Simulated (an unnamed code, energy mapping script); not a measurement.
# CrCuO2: energy mapping under LDA+U (2.8/4.8 eV)

Aim: the exchange couplings of CrCuO2 from the energies of a few collinear orders, and the ordering temperature that they give.

Calculated with the unnamed code; LDA with U = 2.8 eV on Cr d and U = 4.8 eV on Cu d, ortho-atomic projectors, SCF threshold 1e-05 eV; plane waves, U on orthogonalised atomic orbitals unless named otherwise, collinear spin, no spin–orbit coupling.

## (1) The starting structure

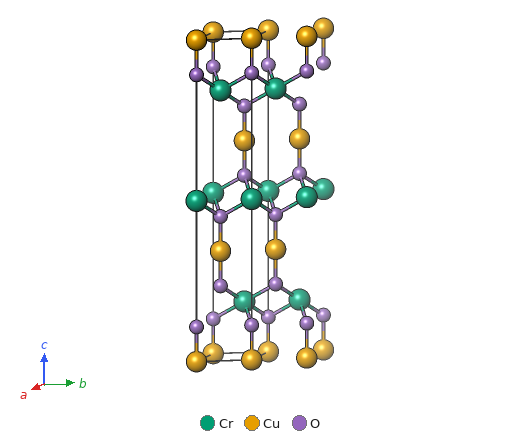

The cell as given, slightly off an axis (chromium teal, copper orange, oxygen purple). 1×2×1 cells are drawn. This picture shows the conventional cell, with its axes. Some periodic images of atoms are drawn too.

The U corrects the self-interaction that lets semilocal functionals spread d and f electrons too far. Its value here is typed, not computed. Settings are also changed on purpose: SCF threshold 1e-05 eV.

## (2) A run to fix the orbital filling

A corrected shell can settle in several orbital fillings. One parallel run, with an occupation width a fifth wider than the orders use, therefore is to supply the occupation matrices. All orders start from them.

File input.yaml:

```yaml
crystal:
  lattice:
    - [1.4867, 0.858346645, 5.7]
    - [-1.4867, 0.858346645, 5.7]
    - [0.0, -1.71669329, 5.7]
  atoms:
    - { symbol: Cr, position: [0.5, 0.5, 0.5], spin: 3.0 }
    - { symbol: Cu, position: [0.0, 0.0, 0.0] }
    - { symbol: O, position: [0.10792, 0.10792, 0.10792] }
    - { symbol: O, position: [0.89208, 0.89208, 0.89208] }
magnetization:
  spin_polarized: true
kpoints:
  mp_grid: { grid: [10, 10, 10] }
hamiltonian:
  xc: lda
  hubbard:
    sites:
      - { species: Cr, l: d, u_eff: 2.8 }
      - { species: Cu, l: d, u_eff: 4.8 }
    projectors: ortho-atomic
scf:
  occupations: { method: fermi_dirac, width: 0.06 }
  convergence: { dr2_threshold: 1.0e-05 }
output:
  eigenvalues: true
```

Started as:

```sh
$ dft run input.yaml --threads 4 --pin off --max-ram 8192MiB --backend cpu --events-out ev --progress --plain --runs-dir out
```

Numbers of over 12 decimals in the logs are rounded to 6 here.

The log of the run:

```text
basis.fft_grid_basis auto: the FFT boxes are laid along the combinations [[1, 0, -1], [0, 1, -1], [0, 0, 1]] of the cell's own vectors, 2.973, 2.973 and 5.953 Å long. The dense box has 20×20×40 points. Along the cell's own vectors, as sized, it would have 40×40×40, 4.00 times as many. Of the 12 symmetry operations that the crystal satisfies within crystal.symmetry.tolerance (time reversal apart; of a slab, those that [...]
Engine: dft, x86_64-unknown-linux-gnu
Pseudopotentials: kind: paw
Pseudopotential: Cr, paw, valence charge 14, recommended cutoff 420 eV (normal), Cr.paw
Pseudopotential: Cu, paw, valence charge 19, recommended cutoff 420 eV (normal), Cu.paw
Pseudopotential: O, paw, valence charge 6, recommended cutoff 420 eV (normal), O.paw
Functional definition: SPW92
  exchange = slater_x
  correlation = pw_c
Crystal: 4 atoms, lattice volume = 43.643 Å³
Basis set: ecut = 420 eV, 817 PW (Γ), FFT grids on a1−a3, a2−a3, a3
Bands: 29, of which v1, the nominal top of the filled ones, is band 23 counted from 1 (22 counted from 0)
Symmetry: 12 space group operations
Space group: R-3m (ITA 166), of the structure as read, at distance tolerance 3.5e-5 Å
Magnetic group: BNS 166.97 (UNI 1327), of the structure as read, at distance tolerance 3.5e-5 Å
k-points: 116 of 1000
Non-local potential: Cr, projectors of the file, l = 0: 3, l = 1: 2, l = 2: 3, l = 3: 1
Non-local potential: Cu, projectors of the file, l = 0: 3, l = 1: 2, l = 2: 3, l = 3: 1
Non-local potential: O, projectors of the file, l = 0: 2, l = 1: 2, l = 2: 1
PAW form: soft (Blöchl's): semilocal exchange-correlation on the pseudo side does not see the compensation charge
PAW frozen core: Cr, regenerated for the run's functional, and the local potential with it (the file was generated under x = pbe(κ = 0.804, μ = 0.219515), c = pbe(β = 0.066725))
PAW frozen core: Cu, regenerated for the run's functional, and the local potential with it (the file was generated under x = pbe(κ = 0.804, μ = 0.219515), c = pbe(β = 0.066725))
PAW frozen core: O, regenerated for the run's functional, and the local potential with it (the file was generated under x = pbe(κ = 0.804, μ = 0.219515), c = pbe(β = 0.066725))
PAW one-centre angular grid: Cr, 590 points (default); XC on 64 Gauss nodes
PAW one-centre angular grid: Cu, 590 points (default); XC on 64 Gauss nodes
PAW one-centre angular grid: O, 110 points (default); XC on 64 Gauss nodes
Initial density: superposition of atomic densities (chi_scale 0.1, normalization cell, long waves kept (reshape's long-wave potential 0.32 eV rms))
Starting moments: Σ|m| = 3 μB on 1 of 4 sites
Initial wavefunctions: pseudopotential atomic-orbital guess
Functional: x = slater, c = lda
[...]
SCF iter  14: F=—  HF=-10987.431929 eV  |F-HF|=—  |Δ(HF+E_count)|=   4.81e-4  Δρ=3.14e-4 (↑1.93e-4 ↓3.14e-4)  dr2=4.21e-5  dr2_m=1.58e-5  M=3.000 μB ∫|m|=3.167 μB  β_m=0.78  ethr=9.91e-9  ⟨swp⟩=3.2  Hψ=15336  notcnv=0
SCF iter  15: F=—  HF=-10987.432001 eV  |F-HF|=—  |Δ(HF+E_count)|=   7.20e-5  Δρ=5.00e-4 (↑4.93e-4 ↓5.00e-4)  dr2=2.75e-4  dr2_m=9.53e-7  M=3.000 μB ∫|m|=3.165 μB  β_m=0.52  ethr=9.91e-9  ⟨swp⟩=3.0  Hψ=13876  notcnv=0  recentre
iter 16 met the thresholds in force, and the SCF goes on: an eigenvalue changes by 1.68 meV, over its tolerance of 0.50 meV (output.eigenvalues, Limitations)
SCF iter  16: F=-10987.431934 eV  HF=-10987.431934 eV  |F-HF|=1.68e-8  |Δ(HF+E_count)|=   6.72e-5  Δρ=3.02e-5 (↑3.02e-5 ↓2.16e-5)  dr2=1.26e-7  dr2_m=2.31e-7  M=3.000 μB ∫|m|=3.164 μB  β_m=0.70  ethr=9.91e-9  ⟨swp⟩=3.2  Hψ=26099  notcnv=0
SCF iter  17: F=-10987.431934 eV  HF=-10987.431934 eV  |F-HF|=2.25e-8  |Δ(HF+E_count)|=   7.61e-8  Δρ=1.06e-5 (↑6.69e-6 ↓1.06e-5)  dr2=3.68e-8  dr2_m=2.23e-8  M=3.000 μB ∫|m|=3.164 μB  ethr=2.79e-10  ⟨swp⟩=1.1  Hψ=17386  notcnv=0
SCF 1 converged in 17 iterations: F = -10987.431934 eV  dr2 = 3.68e-8
[...]
SCF converged after 17 iterations
an eigenvalue changed by more than its tolerance at an iteration that met the thresholds in force, so the SCF went on 1 time: the last check found none over its tolerance
Magnetization: 3.0000 μB (24.0000 up, 21.0000 down)
Absolute magnetization: 3.1658 μB (∫|ρ↑−ρ↓|, with the PAW one-centre terms)
Spin contamination: 0.0335 ħ² per cell (⟨S²⟩ above its minimum at these occupations)
Per-site moments (μB) at R_I (Å): [(2.463846, 0.820470), (-0.000423202, 0.761241), (-0.028113, 0.761241), (-0.028113, 0.761241)]
Free energy (F): -10987.431934 eV
Harris-Foulkes:  -10987.431934 eV  (|F-HF|=2.25e-8)
Internal energy: -10987.431934 eV  (E = F + TS)
E sigma→0 (E₀):  -10987.431934 eV
Entropy (-TS):   -0.000000 eV (-0.000 meV/atom)
Fermi energy:    11.544270 eV
--- Per-component energies (eV) ---
  E_band       = -697.454963
  E_kinetic    = 988.818764
  E_local      = -6918.279496  (includes V_loc(G=0)·N_el)
  E_nonlocal   = 588.628947
  E_hartree    = 2960.870389
  E_xc         = -369.002022
  E_vxc        = -475.024345  (∫ρ·V_xc dr)
  E_hubbard    = 2.079677  (on-site DFT+U / exact-exchange correction)
  E_vhub       = -25.397288  (the Hubbard potential's part of the band-sum identity)
  E_paw        = -3036.151890  (= ΣΔE_a)
  E_vpaw       = -777.945815  (= ΣTr[D̂ρ^β])
  E_aug_tail   = 0.005550  (compensation charges beyond the density's cutoff)
  E_ewald      = -5205.410481
  E_core_change = 1.008628  (= ΣΔE_core)
  E_smearing   = -0.000000  (= −TS)
  E_closure    = 0.000000  (closes the sum)
  Σ components = -10987.431934   (vs F -10987.431934, Δ=0.00e0)
--- Band table (eV; the first three rows and the last of 232) ---
  k-point 0 ↑: bands = [... 19 lower, 8.6512, 8.6512, 9.0041, 9.0041, 9.6288, 13.3602, 14.2125, 14.2125, ... 2 higher]
  k-point 1 ↑: bands = [... 19 lower, 8.1349, 8.1809, 9.3266, 9.4688, 9.6702, 13.5114, 13.9659, 14.1554, ... 2 higher]
  k-point 2 ↑: bands = [... 19 lower, 8.0041, 8.3742, 9.5122, 9.8147, 9.8698, 13.4175, 13.9486, 14.0388, ... 2 higher]
  k-point 115 ↓: bands = [... 19 lower, 9.5452, 9.5452, 13.8589, 13.8589, 14.5441, 14.5648, 15.8214, 15.8214, ... 2 higher]
Occupation matrices written to <dir>
```

It took 7.7 s on 4 threads of Intel Xeon at 2.70GHz, shared host; peak memory 0.58 GiB.

The column dr2 measures how far the density is from self-consistency, as an energy; F and HF (Harris–Foulkes) agree once it is small.

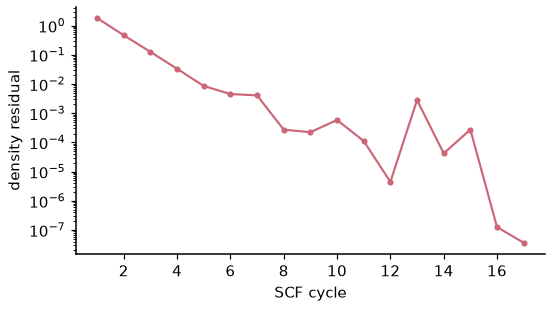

Residual by cycle in this run.

The run finished with changed settings (dr2 = 1e-05); it serves as a test.

## (3) Order 1: parallel, cell A of 8 atoms

The parallel order is the zero of energy for this cell and mesh.

File input.yaml:

```yaml
crystal:
  lattice:
    - [-2.9734, 0.0, 0.0]
    - [0.0, 5.15007987, 0.0]
    - [1.4867, -0.858346645, -5.7]
  atoms:
    - { symbol: Cr, position: [0.25, 0.75, 0.5], spin: 3.0 }
    - { symbol: Cr, position: [0.75, 0.25, 0.5], spin: 3.0 }
    - { symbol: Cu, position: [0.0, 0.0, 0.0] }
    - { symbol: Cu, position: [0.5, 0.5, 0.0] }
    - { symbol: O, position: [0.83812, 0.94604, 0.67624] }
    - { symbol: O, position: [0.33812, 0.44604, 0.67624] }
    - { symbol: O, position: [0.66188, 0.55396, 0.32376] }
    - { symbol: O, position: [0.16188, 0.05396, 0.32376] }
magnetization:
  spin_polarized: true
kpoints:
  mp_grid: { grid: [9, 5, 9] }
hamiltonian:
  xc: lda
  hubbard:
    sites:
      - { species: Cr, l: d, u_eff: 2.8 }
      - { species: Cu, l: d, u_eff: 4.8 }
      - { site: 0, l: d, u_eff: 2.8, starting_ns: [{ spin: up, occupation_matrix: cr1_major }, { spin: down, occupation_matrix: cr1_minor }] }
      - { site: 1, l: d, u_eff: 2.8, starting_ns: [{ spin: up, occupation_matrix: cr1_major }, { spin: down, occupation_matrix: cr1_minor }] }
      - { site: 2, l: d, u_eff: 4.8, starting_ns: [{ spin: up, occupation_matrix: cu2_major }, { spin: down, occupation_matrix: cu2_minor }] }
      - { site: 3, l: d, u_eff: 4.8, starting_ns: [{ spin: up, occupation_matrix: cu2_major }, { spin: down, occupation_matrix: cu2_minor }] }
    projectors: ortho-atomic
    occupation_matrices:
      cr1_major:
        matrix:
          - [0.987, 0.0, 0.0, 0.0, 0.0]
          - [0.0, 0.586, 0.0, 0.0, -0.306]
          - [0.0, 0.0, 0.586, -0.306, 0.0]
          - [0.0, 0.0, -0.306, 0.751, 0.0]
          - [0.0, -0.306, 0.0, 0.0, 0.751]
      cr1_minor:
        matrix:
          - [0.076, 0.0, 0.0, 0.0, 0.0]
          - [0.0, 0.178, 0.0, 0.0, 0.07]
          - [0.0, 0.0, 0.178, 0.07, 0.0]
          - [0.0, 0.0, 0.07, 0.151, 0.0]
          - [0.0, 0.07, 0.0, 0.0, 0.151]
      cu2_major:
        matrix:
          - [0.895, 0.0, 0.0, 0.0, 0.0]
          - [0.0, 0.995, 0.0, 0.0, 0.0]
          - [0.0, 0.0, 0.995, 0.0, 0.0]
          - [0.0, 0.0, 0.0, 0.996, 0.0]
          - [0.0, 0.0, 0.0, 0.0, 0.996]
      cu2_minor:
        matrix:
          - [0.896, 0.0, 0.0, 0.0, 0.0]
          - [0.0, 0.993, 0.0, 0.0, 0.0]
          - [0.0, 0.0, 0.993, 0.0, 0.0]
          - [0.0, 0.0, 0.0, 0.996, 0.0]
          - [0.0, 0.0, 0.0, 0.0, 0.996]
scf:
  occupations: { method: fermi_dirac, width: 0.05 }
  convergence: { dr2_threshold: 1.0e-05 }
output:
  eigenvalues: true
```

The log of the run:

```text
[...]
Crystal: 8 atoms, lattice volume = 87.286 Å³
Basis set: ecut = 420 eV, 1683 PW (Γ)
Bands: 58, of which v1, the nominal top of the filled ones, is band 45 counted from 1 (44 counted from 0)
Symmetry: 8 space group operations
[...]
k-points: 115 of 405
[...]
Starting moments: Σ|m| = 6 μB on 2 of 8 sites
[...]
SCF iter   1: F=—  HF=-21974.699739 eV  |F-HF|=—  |Δ(HF+E_count)|=         —  Δρ=5.57e-2 (↑5.57e-2 ↓3.26e-2)  dr2=4.35e0  dr2_m=6.62e-1  M=6.000 μB ∫|m|=6.201 μB  β_m=0.30  ethr=3.10e-3  ⟨swp⟩=5.8  Hψ=41811  notcnv=0  defer=17
[...]
spin=Collinear: Resta preconditioning applied to the charge; magnetization (m = ρ↑ − ρ↓) channel mixes plain (no charge-response kernel on spin).
SCF iter   2: F=—  HF=-21974.594989 eV  |F-HF|=—  |Δ(HF+E_count)|=   1.05e-1  Δρ=3.35e-2 (↑3.35e-2 ↓2.25e-2)  dr2=1.18e0  dr2_m=2.83e-1  M=6.000 μB ∫|m|=6.257 μB  β_m=1.00  ethr=3.10e-3  ⟨swp⟩=2.4  Hψ=19460  notcnv=0  defer=1345
[...]
SCF iter  15: F=-21974.863630 eV  HF=-21974.863631 eV  |F-HF|=6.18e-7  |Δ(HF+E_count)|=   1.01e-6  Δρ=1.47e-5 (↑1.47e-5 ↓9.70e-6)  dr2=6.35e-7  dr2_m=2.38e-8  M=6.000 μB ∫|m|=6.329 μB  ethr=4.76e-9  ⟨swp⟩=2.1  Hψ=36473  notcnv=0
SCF 1 converged in 15 iterations: F = -21974.863630 eV  dr2 = 6.35e-7
[...]
SCF converged after 15 iterations
[...]
Magnetization: 6.0000 μB (48.0000 up, 42.0000 down)
Absolute magnetization: 6.3315 μB (∫|ρ↑−ρ↓|, with the PAW one-centre terms)
[...]
Per-site moments (μB) at R_I (Å): [(2.463827, 0.820470), (2.463827, 0.820470), (-0.000416837, 0.7612407), (-0.000416837, 0.7612407), (-0.028106, 0.761241), (-0.028106, 0.761241), (-0.028106, 0.7612407), (-0.028106, 0.7612407)]
Free energy (F): -21974.863630 eV
[...]
Internal energy: -21974.863630 eV  (E = F + TS)
E sigma→0 (E₀):  -21974.863630 eV
Fermi energy:    11.541892 eV
[...]
--- Specified on-site occupations, and those of the state reported ---
  electrons in the specified blocks: 28.2920 specified, 28.2929 found
  site 2 (l=d) ↓: largest change of an orbital's occupation 0.0025; electrons 4.8740 specified, 4.8779 found; spectral distance 0.0036
[...]
site 2 (l=d) ↑: largest change of an orbital's occupation 0.0021; electrons 4.8770 specified, 4.8737 found; spectral distance 0.0030
[...]
--- Band table (eV; the first three rows and the last of 230) ---
  k-point 0 ↑: bands = [... 41 lower, 8.9740, 9.0046, 9.0046, 9.4844, 9.6292, 9.9490, 10.0259, 13.3603, ... 9 higher]
  k-point 1 ↑: bands = [... 41 lower, 8.8976, 9.0443, 9.0443, 9.4864, 9.7572, 9.8721, 10.1443, 13.4499, ... 9 higher]
  k-point 2 ↑: bands = [... 41 lower, 8.8501, 9.2048, 9.2048, 9.4904, 9.8310, 9.9836, 10.2861, 13.5502, ... 9 higher]
  k-point 114 ↓: bands = [... 41 lower, 9.9227, 13.2697, 13.6018, 14.0098, 14.5614, 14.7356, 14.7757, 14.8487, ... 9 higher]
Occupation matrices written to <dir>
```

It took 46 s on 4 threads; peak memory 1.2 GiB.

The run ends ferromagnetic.

## (4) Order 2: compensated +−, cell A of 8 atoms

This order reverses 4 of the 6 neighbours at 2.97 Å, 4 of the 6 neighbours at 5.15 Å and 2 of the 12 neighbours at 5.95 Å, counted for an average magnetic atom.

Edit input.yaml of step 3 so:

```diff
@@ -7,3 +7,3 @@
     - { symbol: Cr, position: [0.25, 0.75, 0.5], spin: 3.0 }
-    - { symbol: Cr, position: [0.75, 0.25, 0.5], spin: 3.0 }
+    - { symbol: Cr, position: [0.75, 0.25, 0.5], spin: -3.0 }
     - { symbol: Cu, position: [0.0, 0.0, 0.0] }
@@ -25,3 +25,3 @@
       - { site: 0, l: d, u_eff: 2.8, starting_ns: [{ spin: up, occupation_matrix: cr1_major }, { spin: down, occupation_matrix: cr1_minor }] }
-      - { site: 1, l: d, u_eff: 2.8, starting_ns: [{ spin: up, occupation_matrix: cr1_major }, { spin: down, occupation_matrix: cr1_minor }] }
+      - { site: 1, l: d, u_eff: 2.8, starting_ns: [{ spin: up, occupation_matrix: cr1_minor }, { spin: down, occupation_matrix: cr1_major }] }
       - { site: 2, l: d, u_eff: 4.8, starting_ns: [{ spin: up, occupation_matrix: cu2_major }, { spin: down, occupation_matrix: cu2_minor }] }
```

The log of the run:

```text
Warning: crystal.symmetry: narrowed to the stabiliser of the occupation matrices — unitary ops 4 → 4, anti-unitary 4 → 0; lowered by the specified shells (site 2, l: d), (site 3, l: d); largest admitted image defect 4.4e-16, smallest excluded 2.0e-3 — at a rounding scale rather than a splitting's, so precision (not physics) most likely lowered the group: (i) a fixed point transcribed at too few decimals — re-emit the block at full precision (to 7 decimals or more, rounded to nearest) from a symmetrised source (a converged report's `n_mat` / `n_mat_spinor`) (of a frozen-density pass: in the run whose state it reads); [rest of the remark cut]
[...]
Crystal: 8 atoms, lattice volume = 87.286 Å³
Basis set: ecut = 420 eV, 1683 PW (Γ)
Bands: 58, of which v1, the nominal top of the filled ones, is band 45 counted from 1 (44 counted from 0)
Symmetry: 4 space group operations
[...]
k-points: 115 of 405
[...]
Starting moments: Σ|m| = 6 μB on 2 of 8 sites
Starting magnetic order: antiferromagnet; a translation exchanges its spin sublattices: spin-degenerate at every k-point
[...]
SCF iter   1: F=—  HF=-21974.738646 eV  |F-HF|=—  |Δ(HF+E_count)|=         —  Δρ=4.73e-2 (↑4.73e-2 ↓4.73e-2)  dr2=4.77e0  dr2_m=7.36e-1  M=-0.000 μB ∫|m|=6.003 μB  β_m=0.30  ethr=3.10e-3  ⟨swp⟩=5.0  Hψ=40491  notcnv=0  defer=272
[...]
SCF iter  12: F=-21974.856266 eV  HF=-21974.856268 eV  |F-HF|=1.12e-6  |Δ(HF+E_count)|=   8.30e-7  Δρ=1.80e-5 (↑1.80e-5 ↓1.80e-5)  dr2=9.78e-7  dr2_m=2.42e-8  M=0.000 μB ∫|m|=6.193 μB  ethr=5.97e-9  ⟨swp⟩=2.0  Hψ=40986  notcnv=0
SCF 1 converged in 12 iterations: F = -21974.856266 eV  dr2 = 9.78e-7
[...]
SCF converged after 12 iterations
[...]
Magnetization: 0.0000 μB (45.0000 up, 45.0000 down)
Absolute magnetization: 6.2110 μB (∫|ρ↑−ρ↓|, with the PAW one-centre terms)
[...]
Per-site moments (μB) at R_I (Å): [(2.426611, 0.820470), (-2.426611, 0.820470), (1.208405882488386e-9, 0.7612407), (1.2084060836449837e-9, 0.7612407), (-0.010110, 0.761241), (0.010110, 0.761241), (-0.010110, 0.7612407), (0.010110, 0.7612407)]
Free energy (F): -21974.856266 eV
[...]
Internal energy: -21974.856266 eV  (E = F + TS)
E sigma→0 (E₀):  -21974.856266 eV
Fermi energy:    11.550163 eV
[...]
--- Specified on-site occupations, and those of the state reported ---
  electrons in the specified blocks: 28.2920 specified, 28.2916 found
[...]
--- Band table (eV; the first three rows and the last of 230) ---
  k-point 0 ↑: bands = [... 41 lower, 9.1558, 9.3572, 9.6034, 10.0492, 12.9246, 13.5880, 13.6051, 13.7424, ... 9 higher]
  k-point 1 ↑: bands = [... 41 lower, 9.1356, 9.3693, 9.6526, 10.0657, 13.0497, 13.5921, 13.6336, 13.7398, ... 9 higher]
  k-point 2 ↑: bands = [... 41 lower, 9.1838, 9.4011, 9.7317, 10.1147, 13.3554, 13.6005, 13.6544, 13.8253, ... 9 higher]
  k-point 114 ↓: bands = [... 41 lower, 9.4504, 9.7068, 10.1094, 10.2538, 13.0891, 13.5730, 14.1034, 14.2850, ... 9 higher]
Occupation matrices written to <dir>
```

Wall time 28 s (4 threads); peak memory 1.2 GiB.

The run ends antiferromagnetic, 3.68 meV a magnetic atom above the parallel order of its cell.

(Part 1 of 3 ends here.)

[Logs and program files are shortened in this print: banners, set-up blocks, solver, clock and traceback lines can be left out without a mark of their own.]

[Logs are printed without paths, hosts, clocks, repeated set-up lines and the standing remarks that a program may print on its own settings, such as how far it seeks lower states.]

[Hosts, paths, dates, database ids (printed as entryN), source tags and the programs' standing remarks are cut or masked in the printed files.]

[Where a cell is said to come from a database of computed structures, the database is the Materials Project.]
